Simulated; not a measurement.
# Second-order optical response of CdHClO

How strongly does CdHClO double the frequency of light?

Main program and level: unnamed code; DFT, PBE, plane-wave PAW, default files, scalar-relativistic, independent-particle optical response without local fields.

## 1. The structure

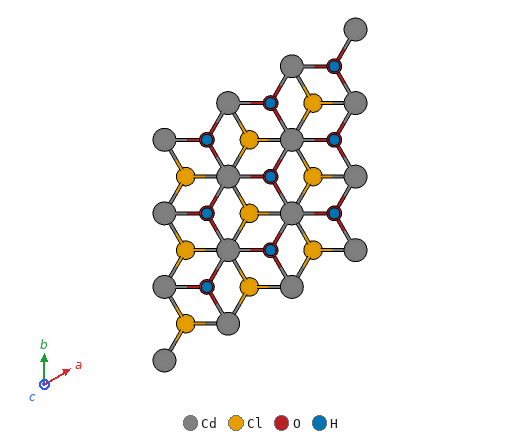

Start, viewed from above; cadmium grey, chlorine orange, oxygen red, hydrogen blue. 3×3×1 cells are drawn. Some periodic images of atoms are drawn too.

The cell holds 4 atoms: 1 Cd, 1 Cl, 1 O and 1 H. Its edges and angles: a = 3.665 Å, b = 3.665 Å, c = 30.689 Å, α = 90.0°, β = 90.0°, γ = 60.0°. It derives from CdHClO. One layer cut from layered CdHClO. Vacuum lies along c. The height across the vacuum is the one that the program set for its solve, not the one typed.

## 2. Relaxation

The structure was built or cut out here, so it is relaxed before any spectrum is computed.

This step: DFT, PBE, plane-wave PAW, default files, scalar-relativistic, relaxation.

The input, input.yaml:

```yaml
crystal:
  lattice:
    - [3.6648, 0.0, 0.0]
    - [1.8324, 3.1738099, 0.0]
    - [0.0, 0.0, 19.44460935]
  atoms:
    - { symbol: Cd, position: [0.0, 0.0, 0.49803225] }
    - { symbol: Cl, position: [0.33333333, 0.33333333, 0.41142508] }
    - { symbol: O, position: [0.66666667, 0.66666667, 0.54080181] }
    - { symbol: H, position: [0.66666667, 0.66666667, 0.58857492] }
  periodic: [true, true, false]
kpoints:
  mp_grid: { grid: [8, 8, 1] }
scf:
  occupations: { method: fermi_dirac, width: 0.05 }
hamiltonian:
  xc: pbe
  pseudopotentials: { kind: paw }
output:
  forces: true
  stress: true
relax:
  f_tol: 0.02
  max_steps: 50
  cell: {}
```

On the command line:

```bash
> dft run input.yaml --threads 4 --pin off --max-ram 8192MiB --backend cpu --events-out ev --progress --plain --runs-dir out
```

Numbers of over 12 decimals in the logs are rounded to 6 here.

The log of the run:

```text
[...]
cell:  # Å, volume = 368.4818 Å³
    - [3.723487, 0, 0]
    - [1.861743, 3.224634, 0]
    - [0, 0, 30.689219]
  atoms:
    - { symbol: Cd, position: [6.0213922465375174e-18, 4.9150498451543675e-17, 0.310482] }
    - { symbol: Cl, position: [0.333333, 0.333333, 0.261037] }
    - { symbol: O, position: [0.666667, 0.666667, 0.344326] }
    - { symbol: H, position: [0.666667, 0.666667, 0.375955] }
[key lines of the parts left out:]
SCF converged after 7 iterations
Free energy (F): -9918.906415 eV
Fermi energy:    -4.849330 eV
P = ½ c Tr σ = 0.0061 N/m
```

Run time: 16 s. Hardware: 4 threads of Intel Xeon Platinum 8259CL at 2.50GHz (Skylake/Cascade Lake), shared host; peak memory 0.68 GiB.

With the open boundary the program solves in a cell lengthened to 30.7 Å along the normal; volumes below are of that cell.

The steps of the relaxation:

```csv
step,energy less that of the first step (eV),largest force component (eV/Å),volume (Å³)
1,0.0000,2.4522,356.96
2,-0.2293,0.5373,360.69
3,-0.2391,0.1193,364.74
4,-0.2392,0.0175,366.84
5,-0.2390,0.0152,367.61
6*,-0.2432,0.0167,367.61
7,-0.2430,0.0044,368.48
8*,-0.2433,0.0046,368.48
```

Relaxation steps marked * repeat the geometry before them on a plane-wave basis chosen anew for their cell, so energy and pressure can jump there.

The run keeps the 6 symmetry operations that it works with, so distortions that break them were not tested.

```csv
cell as run,before,after,change
a (Å),3.665,3.723,+1.6 %
b (Å),3.665,3.723,+1.6 %
```

The atoms that moved most (Å, along periodic axes as changes of fractional coordinates times the final cell, across vacuum about the mean position):

```csv
atom,dx,dy,dz,length
Cd1,0.000,0.000,-0.156,0.156
H4,0.000,0.000,0.093,0.093
O3,0.000,0.000,0.051,0.051
Cl2,0.000,0.000,0.011,0.011
```

The relaxed structure:

```cif
data_structure
_symmetry_space_group_name_H-M 'P 1'
_symmetry_Int_Tables_number 1
_cell_length_a 3.7235
_cell_length_b 3.7235
_cell_length_c 30.6892
_cell_angle_alpha 90.000
_cell_angle_beta 90.000
_cell_angle_gamma 60.000
_cell_volume 368.48
loop_
_atom_site_label
_atom_site_type_symbol
_atom_site_fract_x
_atom_site_fract_y
_atom_site_fract_z
_atom_site_occupancy
Cd1 Cd 0.00000 0.00000 0.31048 1
Cl2 Cl 0.33333 0.33333 0.26104 1
O3 O 0.66667 0.66667 0.34433 1
H4 H 0.66667 0.66667 0.37595 1
```

The relaxation ends with a largest force component of 0.0046 eV/Å.

## 3. Ground state and bands

The self-consistent density comes first; it also tells whether there is a gap, which decides the occupations and the need for a Drude term.

This step: DFT, PBE, plane-wave PAW, default files, scalar-relativistic, ground state.

The input, input.yaml:

```yaml
crystal:
  lattice:
    - [3.723486505, 0.0, 0.0]
    - [1.8617432525, 3.224633904, 0.0]
    - [0.0, 0.0, 30.6892188704]
  atoms:
    - { symbol: Cd, position: [0.0, 0.0, 0.3104816964] }
    - { symbol: Cl, position: [0.3333333333, 0.3333333333, 0.2610370799] }
    - { symbol: O, position: [0.6666666667, 0.6666666667, 0.3443262109] }
    - { symbol: H, position: [0.6666666667, 0.6666666667, 0.3759549767] }
  periodic: [true, true, false]
kpoints:
  mp_grid: { grid: [8, 8, 1] }
  band_path:
    path:
      - [0.0, 0.0, 0.0]
      - [0.0, -0.5, 0.0]
      - [0.33333333, -0.33333333, 0.0]
      - [0.0, 0.0, 0.0]
    npoints: 20
scf:
  occupations: { method: fermi_dirac, width: 0.05 }
  n_extra_bands: 8
hamiltonian:
  xc: pbe
  pseudopotentials: { kind: paw }
output:
  forces: true
  stress: true
  populations: true
  write_bands: true
```

The log of the run:

```text
[...]
Crystal: 4 atoms, lattice volume = 368.482 Å³
Basis set: ecut = 420 eV, 7243 PW (Γ), exchange–correlation on 50×50×432 points (8 copies of the dense FFT grid, shifted against one another)
Bands: 25, of which v1, the nominal top of the filled ones, is band 17 counted from 1 (16 counted from 0)
[...]
k-points: 10 of 64 (time reversal used)
[...]
SCF 1 converged in 8 iterations: F = -9918.906415 eV  dr2 = 2.14e-8
[...]
SCF converged after 8 iterations
Free energy (F): -9918.906415 eV
[...]
Fermi energy:    -4.849439 eV
[...]
```

Elapsed: 7.8 s, on 4 threads; peak memory 0.82 GiB.

This step gave:

| Item | Value |
| --- | --- |
| free energy | -9918.9064 eV |
| Fermi energy | -4.849 eV |
| gap by band count | 2.563 eV |
| electrons | 34 |
| symmetry operations | 6 |
| gap on the k-mesh | 2.563 eV |
| gap on the path | 2.563 eV |
| least direct gap on the path | 2.563 eV |

There is a gap, 2.56 eV on the path.

## 4. Spectrum

With the density converged, the vertical transitions are summed over the zone.

This step: DFT, PBE, plane-wave PAW, default files, scalar-relativistic, independent-particle optical response without local fields.

input.yaml, the sections that differ from step 3:

```yaml
kpoints:
  mp_grid: { grid: [8, 8, 1] }
scf:
  occupations: { method: fixed }
output:
  optics:
    e_range: [0, 15]
    de: 0.05
    sigma: 0.1
    nscf_kmesh: { grid: [15, 15, 1] }
    bands: { spectra_wanted_up_to: 15 }
# crystal, hamiltonian: as in step 3
```

The log of the run:

```text
[...]
Crystal: 4 atoms, lattice volume = 368.482 Å³
Basis set: ecut = 420 eV, 7243 PW (Γ)
Bands: 21, of which v1, the nominal top of the filled ones, is band 17 counted from 1 (16 counted from 0)
Symmetry: 6 space group operations
[...]
k-points: 10 of 64 (time reversal used)
[...]
SCF iter   1: F=—  HF=-9918.906955 eV  |F-HF|=—  |Δ(HF+E_count)|=         —  Δρ=1.11e-3  dr2=6.31e-3  ethr=1.77e-3  ⟨swp⟩=6.3  Hψ=1019  notcnv=0  defer=20
[...]
SCF iter  11: F=-9918.906492 eV  HF=-9918.906492 eV  |F-HF|=4.91e-11  |Δ(HF+E_count)|=  1.27e-11  Δρ=3.01e-8  dr2=1.46e-12  ethr=1.00e-12  ⟨swp⟩=15.8  Hψ=1203  notcnv=0
SCF 1 converged in 11 iterations: F = -9918.906492 eV  dr2 = 1.46e-12
[...]
NSCF: frozen V_eff on 27 k-points
[...]
output.optics: what the bands over the 73 summed would add to eps1, eps2 and the energy-loss function is held between a lower and an upper bound (7 Lanczos steps). eps1, eps2 and their loss function (loss_summed_bands) are given on every row as the summed bands alone make them. Along an axis, on a row where the two bounds hold the loss function to about 1 % of the greater of itself and 0.5 % of |1/eps|, its cell (loss_completed) is given, with the completed eps1 and eps2 that it is formed of (a cell that is left empty reads nan in the table and null in the record). The two bounds hold it so along every axis on all 301 rows up to 15.000 eV. [rest of the remark cut]
SCF converged after 11 iterations
Free energy (F): -9918.906492 eV
[...]
Internal energy: -9918.906492 eV  (E = F + TS)
E sigma→0 (E₀):  -9918.906492 eV
Fermi energy:    -6.177791 eV
[...]
--- Band table (eV; the first three rows and the last of 10) ---
  k-point 0: bands = [... 13 lower, -7.0783, -7.0783, -6.1778, -6.1778, -3.6144 (-3.6144°), -1.9096 (-1.9263°), -1.3038, -0.3426]
  k-point 1: bands = [... 13 lower, -7.3011, -7.1649, -6.5240, -6.2164, -3.2314 (-3.2314°), -1.6604 (-1.6801°), -1.0737, -0.0694]
  k-point 2: bands = [... 13 lower, -7.6050, -7.4076, -7.0097, -6.2744, -2.3867 (-2.3867°), -1.0313 (-1.0425°), -0.4575, 0.5333]
  k-point 9: bands = [... 13 lower, -8.3569, -7.9558, -7.2629, -6.4437, -0.5065, 0.5803 (0.5803°), 1.4474, 2.4935]
  ° read free of the cell's end (the report's vacuum.weakly_bound_levels)
```

It took 41 s on 4 threads; peak memory 1.4 GiB; 2.6 min of CPU time.

This step gave:

| Property | Result |
| --- | --- |
| static polarisability along x | 1.223 Å |
| onset (0.5 % absorbance, or the direct gap if higher) | 3.378 eV |
| strongest absorbance peak | 11.61 eV |
| peak absorbance | 10.74 % |
| least direct gap on the mesh | 2.563 eV |
| bands summed | 73 |
| spectra valid up to | 21.11 eV |
| program's estimate of the k-sum error in Im epsilon | 0.06 % |
| electrons in the f-sum | 12.88 |

The absorbance of the free sheet, E ∥ x or y has structure finer than the step of the table below, so its rows give means over 0.5 eV, whole bins alone (the curve runs from 0 to 15 eV). Peaks (eV: height): 6.75: 8.21, 7.90: 8.42, 9.60: 7.93, 11.25: 9.68, 11.60: 10.7, 14.50: 6.88.

Absorbance of the free sheet, E ∥ x or y against photon energy; means over each step:

```csv
photon energy (eV),"absorbance of the free sheet, E ∥ x or y (%)"
2.0,0
2.5,0.0194
3.0,0.149
3.5,1.35
4.0,1.91
4.5,1.85
5.0,2.06
5.5,3.31
6.0,4.93
6.5,6.60
7.0,7.09
7.5,7.47
8.0,7.76
8.5,5.38
9.0,4.49
9.5,6.22
10.0,6.71
10.5,8.33
11.0,8.97
11.5,9.65
12.0,9.87
12.5,6.25
13.0,5.23
13.5,5.45
14.0,5.25
14.5,6.10
```

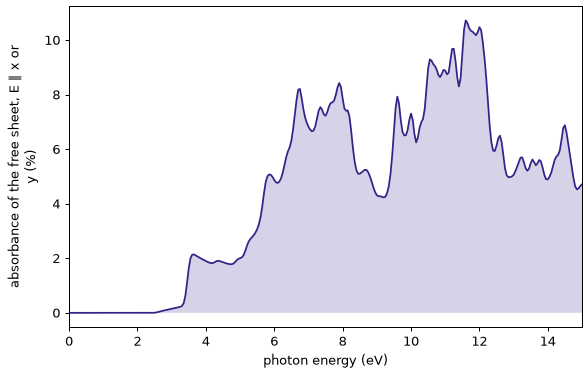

Absorbance of the free sheet, E ∥ x or y, plotted against photon energy.

## 5. Second-order susceptibility

The static χ(2) follows from first-order wave functions by the 2n+1 theorem, local fields included.

This step: DFT, PBE, plane-wave PAW, default files, scalar-relativistic, static second-order response by perturbation theory.

Changes to input.yaml since step 4:

```diff
@@ -18,8 +18,3 @@
   pseudopotentials: { kind: paw }
-output:
-  optics:
-    e_range: [0, 15]
-    de: 0.05
-    sigma: 0.1
-    nscf_kmesh: { grid: [15, 15, 1] }
-    bands: { spectra_wanted_up_to: 15 }
+dielectric:
+  raman: true
```

The log of the run:

```text
[...]
Crystal: 4 atoms, lattice volume = 368.482 Å³
Basis set: ecut = 420 eV, 7243 PW (Γ), exchange–correlation on 50×50×432 points (8 copies of the dense FFT grid, shifted against one another)
Bands: 21, of which v1, the nominal top of the filled ones, is band 17 counted from 1 (16 counted from 0)
[...]
k-points: 21 of 64 (irreducible under 2 space group operations, time reversal used)
[...]
SCF 1 converged in 10 iterations: F = -9918.906415 eV  dr2 = 2.88e-11
[...]
DFPT response loops at Γ: preconditioner auto → none (the input reference at scf.mixing.eps_inf says where Resta's filter doesn't serve); β = 0.50; Broyden in place of MSR1
[...]
Bands: 18, of which v1, the nominal top of the filled ones, is band 17 counted from 1 (16 counted from 0)
k-points: 20 of 64 (irreducible under 2 space group operations, time reversal used)
[...]
SCF 1 converged in 7 iterations: F = -9918.901618 eV  dr2 = 3.53e-11
[...]
SCF converged after 10 iterations
Free energy (F): -9918.906415 eV
[...]
Fermi energy:    -6.177831 eV
[...]
ε∞ (high-frequency dielectric tensor):
[...]
α∞ (the layer's polarisability for a field applied outside it; Å, Gaussian; ε∞ is over the cell's 30.689 Å):
[...]
solved inside a basis spanned on kpoints, on 8×8×1 k-points: ε∞ is read to err by 2.2e-3, Z* by 2.2e-2 e (field_mesh: kpoints solves on kpoints); Z* is corrected for what the basis lacks
[...]
```

It took 2.2 min on 4 threads; peak memory 2 GiB.

Numbers from this step:

- largest chi(2) component at low energy: 2.230 nm pm/V

Static second-order susceptibility; symmetry ties some of these components together, cell value times cell height. Chi2, by row:

```csv
component,χ(2) (nm·pm/V)
xxy,-0.96
xxz,-2.23
yyy,0.96
yyz,-2.23
zzz,-0.49
```

## 6. What came out

```
gap on the path                                                      : 2.56 eV
least direct gap on the path                                         : 2.56 eV
static polarisability along x                                        : 1.22 Å
onset (0.5 % absorbance, or the direct gap if higher)                : 3.38 eV
strongest absorbance peak                                            : 11.6 eV
peak absorbance                                                      : 10.7 %
largest chi(2) component at low energy (second-order susceptibility) : 2.23 nm pm/V
```

The largest component at low energy is 2.23 nm pm/V. In the base spectrum excitons and phonon-assisted transitions are missing, and so are local fields; PBE gaps are as a rule too small, which pulls the onset down and the polarisability up. In the base run ε includes the program's bounded estimate of what the bands above those summed add. In the base run the cell is 30.7 Å high, and the in-plane polarisability is (ε − 1) times that height over 4π; a run in another cell uses its own height.

[Logs are printed without paths, hosts, clocks, repeated set-up lines and the standing remarks that a program may print on its own settings, such as how far it seeks lower states.]

[Hosts, paths, dates, database ids (printed as entryN), source tags and the programs' standing remarks are cut or masked in the printed files.]
